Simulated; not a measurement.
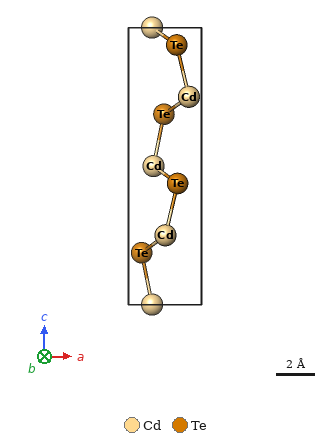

*The input geometry (ball-and-stick view of the cell of the calculation, along the b axis).*

Near neighbours in the crystal (not all of them lie inside the picture): Cd has 4 Te at 2.74 to 2.86 Å; Te has 4 Cd at 2.74 to 2.86 Å.

**Single-point calculation of CdTe**

The run: single-point calculation of CdTe (8 atoms in the cell). Method and program: DFT LDA, scalar-relativistic, plane waves, PAW, PAW set soft_1, no spin polarisation.

The structure derives from a Materials Project entry. Figures and captions count atoms from 1; the log counts them from 0 in places.

**The program's output**
```
Warning: [file] the record states the generating functional pbe (its physics header spells it `PBE`), which answers neither for hamiltonian.xc's functional nor for the lda family's — results may be inconsistent (PPs are generated against a specific XC)
Warning: [file] the record states the generating functional pbe (its physics header spells it `PBE`), which answers neither for hamiltonian.xc's functional nor for the lda family's — results may be inconsistent (PPs are generated against a specific XC)
Engine: dft, x86_64-unknown-linux-gnu
Pseudopotentials: kind: paw
Pseudopotential: Cd, paw, valence charge 20, recommended cutoff 420 eV (normal), [file]
Pseudopotential: Te, paw, valence charge 16, recommended cutoff 420 eV (normal), [file]
Functional definition: SPW92
  exchange = slater_x
  correlation = pw_c
Crystal: 8 atoms, lattice volume = 263.440 Å³
Basis set: ecut = 420 eV, 5143 PW (Γ)
Bands: 87, of which v1, the nominal top of the filled ones, is band 72 counted from 1 (71 counted from 0)
Symmetry: 1 space group operations
Space group: P1 (ITA 1), of the structure as read, at distance tolerance 6.4e-5 Å
k-points: 82 of 162 (time reversal used)
Non-local potential: Cd, projectors of the file, l = 0: 3, l = 1: 2, l = 2: 2, l = 3: 1
Non-local potential: Te, projectors of the file, l = 0: 2, l = 1: 2, l = 2: 2, l = 3: 1
PAW form: soft (Blöchl's): semilocal exchange-correlation on the pseudo side does not see the compensation charge
PAW frozen core: Cd, regenerated for the run's functional, and the local potential with it (the file was generated under x = pbe(κ = 0.804, μ = 0.2195149727645171), c = pbe(β = 0.06672455060314922))
PAW frozen core: Te, regenerated for the run's functional, and the local potential with it (the file was generated under x = pbe(κ = 0.804, μ = 0.2195149727645171), c = pbe(β = 0.06672455060314922))
PAW one-centre angular grid: Cd, 590 points (default); XC on 64 Gauss nodes
PAW one-centre angular grid: Te, 590 points (default); XC on 64 Gauss nodes
Initial density: superposition of atomic densities (chi_scale 0.1, normalization cell, long waves kept (reshape's long-wave potential 0.00 eV rms))
Initial wavefunctions: pseudopotential atomic-orbital guess
Functional: x = slater, c = lda
SCF iter   1: F=—  HF=-59783.735312 eV  |F-HF|=—  |Δ(HF+E_count)|=         —  Δρ=1.89e-2  dr2=7.05e-1  ethr=3.10e-3  ⟨swp⟩=6.9  Hψ=27841  notcnv=0  defer=131
preconditioner: auto → Resta (q_TF=auto, 2.467 Å⁻¹)  ε∞=3.9  [insulator: Δε(μ)=0.527 eV  Ē_g=11.363 eV  σ=0.050 eV  W_gap=1.00  n_scr=64 (ndim 8)  ℏωp=19.4 eV  f_vac=0.133  D(μ)=0.00/eV (n_scr^D=0)  ε∞_Penn≈3.9]
SCF iter   2: F=—  HF=-59783.555939 eV  |F-HF|=—  |Δ(HF+E_count)|=   1.79e-1  Δρ=9.45e-3  dr2=1.97e-1  ethr=4.90e-4  ⟨swp⟩=3.0  Hψ=13268  notcnv=0  defer=850
SCF iter   3: F=—  HF=-59783.532729 eV  |F-HF|=—  |Δ(HF+E_count)|=   2.32e-2  Δρ=3.27e-3  dr2=2.44e-2  ethr=1.37e-4  ⟨swp⟩=3.0  Hψ=12177  notcnv=0  defer=850
SCF iter   4: F=—  HF=-59783.527236 eV  |F-HF|=—  |Δ(HF+E_count)|=   5.49e-3  Δρ=6.49e-4  dr2=1.52e-3  ethr=1.70e-5  ⟨swp⟩=2.0  Hψ=10963  notcnv=0  defer=850
SCF iter   5: F=—  HF=-59783.527285 eV  |F-HF|=—  |Δ(HF+E_count)|=   4.92e-5  Δρ=2.44e-4  dr2=2.65e-4  ethr=1.06e-6  ⟨swp⟩=2.4  Hψ=11459  notcnv=0  defer=850
SCF iter   6: F=—  HF=-59783.527386 eV  |F-HF|=—  |Δ(HF+E_count)|=   1.01e-4  Δρ=4.77e-5  dr2=7.76e-6  ethr=1.84e-7  ⟨swp⟩=2.0  Hψ=7268  notcnv=0  defer=850
SCF iter   7: F=—  HF=-59783.527456 eV  |F-HF|=—  |Δ(HF+E_count)|=   6.99e-5  Δρ=1.19e-5  dr2=4.99e-7  ethr=5.39e-9  ⟨swp⟩=2.0  Hψ=11867  notcnv=0  defer=850
SCF iter   8: F=—  HF=-59783.527456 eV  |F-HF|=—  |Δ(HF+E_count)|=   2.75e-7  Δρ=5.15e-6  dr2=1.02e-7  ethr=6.94e-11  ⟨swp⟩=17.6  Hψ=59241  notcnv=0
SCF iter   9: F=-59783.527456 eV  HF=-59783.527456 eV  |F-HF|=7.21e-9  |Δ(HF+E_count)|=   4.73e-9  Δρ=2.03e-6  dr2=1.50e-8  ethr=6.94e-11  ⟨swp⟩=8.0  Hψ=42369  notcnv=0
SCF 1 converged in 9 iterations: F = -59783.527456 eV  dr2 = 1.50e-8
  greatest PAW one-centre occupation: 1.001 electrons in one spin orbital (limit 2), on the Cd atom at site 0 (counted from 0), in its partial waves of l = 0
```

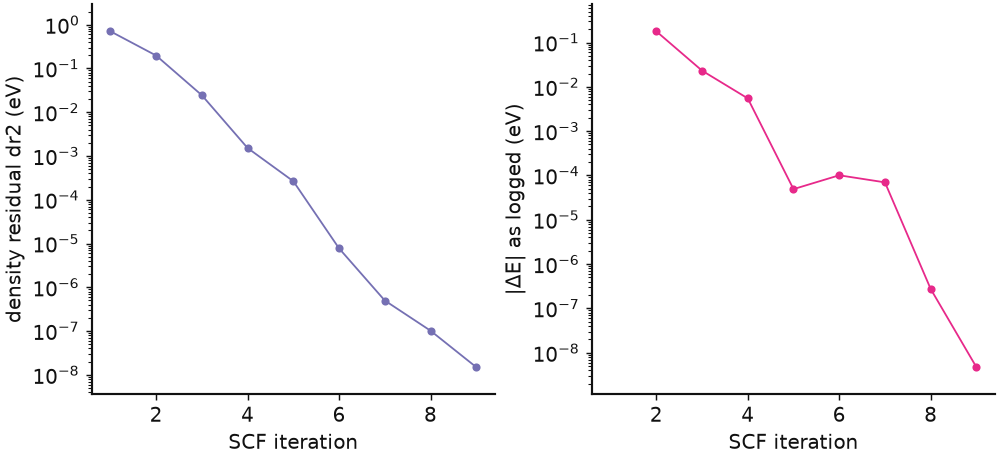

*Convergence of the self-consistent field: density residual dr2 and size of the energy change against the SCF iteration.*

The residual falls at every step.

```
SCF converged after 9 iterations
Free energy (F): -59783.527456 eV
Harris-Foulkes:  -59783.527456 eV  (|F-HF|=7.21e-9)
Internal energy: -59783.527456 eV  (E = F + TS)
E sigma→0 (E₀):  -59783.527456 eV
Fermi energy:    7.950489 eV
--- Per-component energies (eV) ---
  E_band       = -3144.291753
  E_kinetic    = 2460.055977
  E_local      = -22929.912404  (includes V_loc(G=0)·N_el)
  E_nonlocal   = 796.418334
  E_hartree    = 10780.438715
  E_xc         = -1110.148101
  E_vxc        = -1194.369027  (∫ρ·V_xc dr)
  E_paw        = -33933.097982  (= ΣΔE_a)
  E_vpaw       = -3837.363343  (= ΣTr[D̂ρ^β])
  E_aug_tail   = 0.001401  (compensation charges beyond the density's cutoff)
  E_ewald      = -15853.064243
  E_core_change = 5.780846  (= ΣΔE_core)
  E_smearing   = -0.000000  (= −TS)
  E_closure    = -0.000000  (closes the sum)
  Σ components = -59783.527456   (vs F -59783.527456, Δ=0.00e0)
--- Forces (eV/Å), atoms counted from 1 ---
  atom   1  Cd     0.02347521     0.00592712     0.12744988
  atom   2  Cd     0.05245518     0.02527342     0.11943575
  atom   3  Cd     0.13395580     0.09576099     0.17834157
  atom   4  Cd    -0.18605675    -0.11744791     0.17421088
  atom   5  Te     0.18706460     0.11632777    -0.10628756
  atom   6  Te    -0.11660339    -0.08614470    -0.10308556
  atom   7  Te    -0.08470133    -0.04492687    -0.18669334
  atom   8  Te    -0.00958943     0.00523037    -0.20337081
  max |Σ_I F_I| component: 8.13e-7 eV/Å
--- Stress (GPa, compression-positive) ---
       -0.270441      -0.162463       0.043369
       -0.162463      -0.136135       0.019104
        0.043369       0.019104      -1.051594
  P = ⅓ Tr σ = -0.4861 GPa (-4.861 kbar)
--- Band table (eV; the first three rows and the last of 82) ---
  k-point 0: bands = ["-94.3915", "-94.3869", "-94.3747", "-94.3634", "-55.5370", "-55.5280", "-55.5263", "-55.5233", "-55.5220", "-55.5216", "-55.5145", "-55.5064", "-55.5057", "-55.5046", "-55.5019", "-55.4909", "-28.4538", "-28.4487", "-28.4447", "-28.4423", "-28.4404", "-28.4401", "-28.4329", "-28.4286", "-28.4242", "-28.4221", "-28.4172", "-28.4162", "-28.4151", "-28.4099", "-28.4096", "-28.3952", "-28.3940", "-28.3871", "-28.3767", "-28.3748", "-3.8390", "-3.6210", "-3.5828", "-3.3622", "-0.7891", "-0.7805", "-0.7545", "-0.7397", "-0.7385", "-0.7331", "-0.7314", "-0.7135", "-0.7011", "-0.5717", "-0.5641", "-0.5086", "-0.5052", "-0.4954", "-0.4831", "-0.4770", "-0.4736", "-0.4572", "-0.4455", "-0.1556", "3.0272", "4.7205", "4.7611", "6.8352", "6.8813", "7.0617", "7.1082", "7.1622", "7.2051", "7.4999", "7.6044", "7.6759", "8.2251", "9.1935", "9.4901", "9.5112", "11.8685", "11.9973", "12.1453", "12.4314", "12.4967", "12.5189", "12.6054", "12.7674", "13.1508", "13.2694", "13.4469"]
  k-point 1: bands = ["-94.3915", "-94.3869", "-94.3747", "-94.3634", "-55.5370", "-55.5280", "-55.5263", "-55.5233", "-55.5220", "-55.5216", "-55.5145", "-55.5064", "-55.5057", "-55.5046", "-55.5019", "-55.4909", "-28.4538", "-28.4487", "-28.4447", "-28.4423", "-28.4404", "-28.4401", "-28.4329", "-28.4286", "-28.4242", "-28.4221", "-28.4172", "-28.4162", "-28.4151", "-28.4099", "-28.4096", "-28.3952", "-28.3940", "-28.3871", "-28.3767", "-28.3748", "-3.7746", "-3.7671", "-3.4349", "-3.4282", "-0.7813", "-0.7804", "-0.7572", "-0.7441", "-0.7390", "-0.7373", "-0.7308", "-0.7153", "-0.6788", "-0.6635", "-0.5142", "-0.5081", "-0.5038", "-0.4950", "-0.4808", "-0.4759", "-0.4625", "-0.4559", "-0.3088", "-0.3010", "3.5295", "3.5381", "6.2084", "6.2214", "6.9184", "6.9492", "6.9834", "7.0076", "7.3342", "7.4016", "7.4368", "7.5342", "9.1861", "9.1912", "9.2939", "9.3116", "11.9198", "11.9812", "12.0321", "12.1565", "12.4345", "12.4506", "12.7820", "12.8271", "13.0927", "13.1500", "14.0822"]
  k-point 2: bands = ["-94.3915", "-94.3869", "-94.3747", "-94.3634", "-55.5370", "-55.5281", "-55.5263", "-55.5233", "-55.5220", "-55.5216", "-55.5145", "-55.5064", "-55.5057", "-55.5046", "-55.5019", "-55.4909", "-28.4538", "-28.4487", "-28.4447", "-28.4423", "-28.4405", "-28.4401", "-28.4329", "-28.4286", "-28.4242", "-28.4221", "-28.4172", "-28.4163", "-28.4151", "-28.4099", "-28.4095", "-28.3952", "-28.3939", "-28.3871", "-28.3767", "-28.3748", "-3.7927", "-3.5862", "-3.5480", "-3.3418", "-0.7768", "-0.7606", "-0.7433", "-0.7322", "-0.7262", "-0.7145", "-0.7102", "-0.6970", "-0.6900", "-0.5687", "-0.5594", "-0.5114", "-0.5031", "-0.4976", "-0.4879", "-0.4764", "-0.4648", "-0.4513", "-0.4334", "-0.1287", "3.0953", "4.6590", "4.7018", "6.1751", "6.4997", "6.6381", "6.6647", "6.7524", "6.9676", "7.0546", "7.4173", "7.6000", "9.0062", "9.7894", "10.0207", "10.0505", "11.6167", "11.8113", "12.0086", "12.3515", "12.4056", "12.6662", "12.8561", "12.9552", "13.1548", "13.3631", "13.6082"]
  k-point 81: bands = ["-94.3914", "-94.3869", "-94.3747", "-94.3634", "-55.5371", "-55.5281", "-55.5263", "-55.5233", "-55.5220", "-55.5216", "-55.5145", "-55.5064", "-55.5057", "-55.5046", "-55.5019", "-55.4910", "-28.4541", "-28.4485", "-28.4442", "-28.4420", "-28.4404", "-28.4402", "-28.4325", "-28.4289", "-28.4243", "-28.4222", "-28.4167", "-28.4160", "-28.4149", "-28.4100", "-28.4092", "-28.3952", "-28.3937", "-28.3872", "-28.3769", "-28.3746", "-3.4061", "-3.3932", "-3.2775", "-3.2546", "-0.7112", "-0.6841", "-0.6786", "-0.6674", "-0.6379", "-0.6269", "-0.6205", "-0.5985", "-0.5559", "-0.5385", "-0.5240", "-0.5008", "-0.4932", "-0.4841", "-0.4661", "-0.4547", "-0.2832", "-0.2464", "-0.0206", "0.0406", "3.0197", "3.2117", "3.6651", "3.7969", "5.0850", "5.2504", "5.5856", "5.6399", "6.2081", "6.3404", "6.5053", "6.7987", "9.5120", "10.0907", "10.6025", "10.7659", "11.3584", "11.6423", "12.0914", "12.4533", "12.5996", "13.0291", "13.9129", "13.9614", "14.5682", "14.7806", "14.9219"]
```

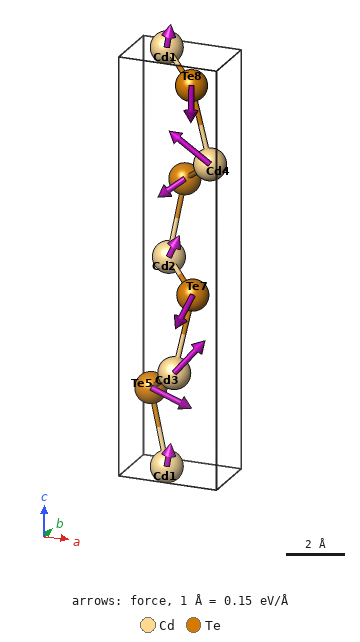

*Forces on the atoms as pink arrows (ball-and-stick view of the cell of the calculation, seen slightly off an axis; atoms are numbered from 1 in the order of the input).*

The largest act on Cd4 (0.28 eV/Å); Te5 (0.24 eV/Å); Cd3 (0.24 eV/Å); Te7 (0.21 eV/Å), among others. The geometry is not a stationary point of this energy.

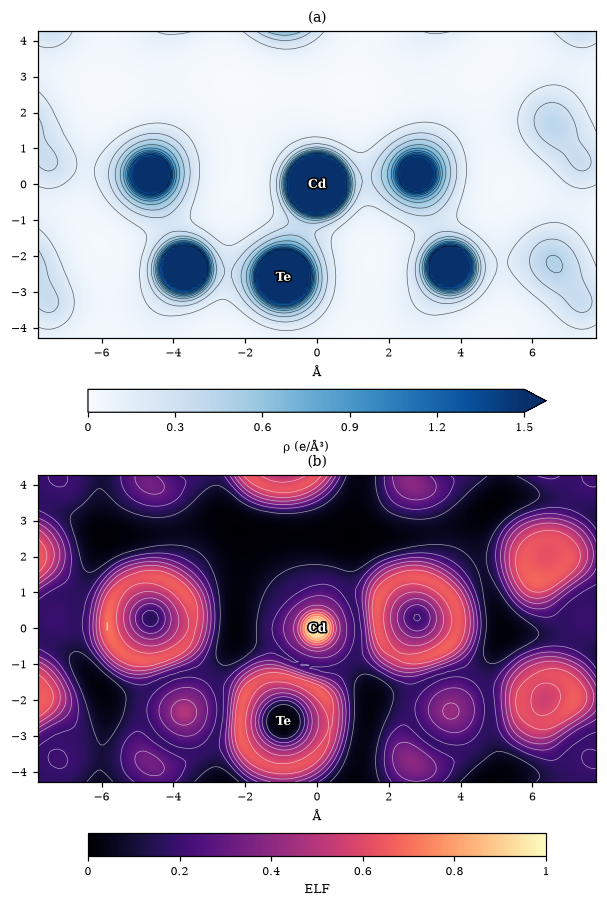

*(a) valence charge density (pseudo); (b) electron localisation function on the (110) plane of the conventional cell.*

The section cuts through Cd and Te sites. Cd–Te (2.76 Å): the density is about 0.37 e/Å³ at the midpoint; the ELF peaks at about 0.65 in the valence shell of Te, 1.2 Å from its nucleus, and drops to about 0.20 between the two atoms. Cd–Te (2.76 Å): ρ at the midpoint is about 0.37 e/Å³; the ELF peaks at about 0.65 in the valence shell of Te, 1.2 Å from its nucleus, and drops to about 0.20 between the two atoms. Away from the nuclei the density in this plane falls to 0.008 e/Å³ at its lowest. The strong features right at Cd lie inside the PAW spheres (semicore, d or f shells) and say nothing about bonding. In a PAW calculation such maps are meaningful between the atoms, not at the nuclei.

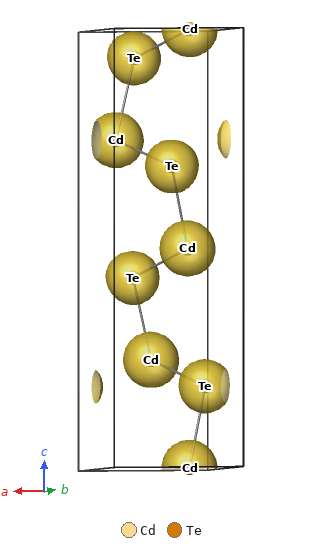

*Isosurface of the valence charge density (pseudo) at 0.8 e/Å³ (yellow), seen at an oblique angle. Sticks mark near contacts. The outline is the cell set on symmetry axes.*

At this value the density breaks into separate islands; it holds about 75 % of the electrons treated as valence (semicore included). It is pinched off along the Cd–Te (2.74 Å), Cd–Te (2.79 Å) and Cd–Te (2.84 Å) contacts. On the grid the lowest density along these lines, outside the cores, is 0.38 e/Å³ (Cd–Te, 2.74 Å), 0.35 e/Å³ (Cd–Te, 2.79 Å) and 0.32 e/Å³ (Cd–Te, 2.84 Å).

This output came from the following input.

**Input**
```yaml
crystal:
  lattice:
    - [4.5248924116, 0.0, 0.0]
    - [-2.2624462058, 3.9186717779, 0.0]
    - [0.0, 0.0, 14.8571423555]
  atoms:
    - { symbol: Cd, position: [0.3237103562, 0.6613177099, 0.0002111287] }
    - { symbol: Cd, position: [0.3429563105, 0.6720156235, 0.5002111287] }
    - { symbol: Cd, position: [0.5059838199, 0.2440173559, 0.2502111287] }
    - { symbol: Cd, position: [0.8273495135, 0.4226493107, 0.7502111287] }
    - { symbol: Te, position: [0.1808920211, 0.5819317676, 0.1872888713] }
    - { symbol: Te, position: [0.4857746456, 0.7514015657, 0.6872888713] }
    - { symbol: Te, position: [0.6724837338, 0.3365667652, 0.4372888713] }
    - { symbol: Te, position: [0.6608495995, 0.3300999014, 0.9372888713] }
basis:
  ecutwfc: 420
kpoints:
  mp_grid: { grid: [9, 9, 2] }
hamiltonian:
  xc: lda
  pseudopotentials: { kind: paw, paw: { folder: soft_1 } }
scf:
  occupations: { method: gaussian, width: 0.05 }
output:
  forces: true
  stress: true
  eigenvalues: true
  write_density: true
  write_potential: true
  elf: true
  volumetric_format: npy
```

Command:
```bash
dft run input.yaml --threads 4 --pin off --max-ram 8192MiB --backend cpu --events-out ev --progress --plain --runs-dir out
```

**Summary**

```json
{"quantity": "outcome", "value": "converged"}
{"quantity": "space group (tolerance 0.01 Å)", "value": "P1 (1)"}
{"quantity": "electrons treated", "value": "144"}
{"quantity": "free energy", "value": "−59783.5275 eV"}
{"quantity": "Fermi energy", "value": "7.950 eV"}
{"quantity": "gap on the k-point mesh", "value": "0.55 eV"}
{"quantity": "pressure", "value": "−0.49 GPa"}
{"quantity": "largest force (length of the vector)", "value": "0.281 eV/Å"}
{"quantity": "hardware", "value": "4 threads of Intel Xeon @ 2.50GHz (Skylake/Cascade Lake), 64 GiB of memory available, shared host"}
{"quantity": "wall time", "value": "65 s (CPU time 4.2 min)"}
{"quantity": "peak memory", "value": "1.6 GiB"}
```

**Notes**

The program warns: the PAW datasets were made with another functional.
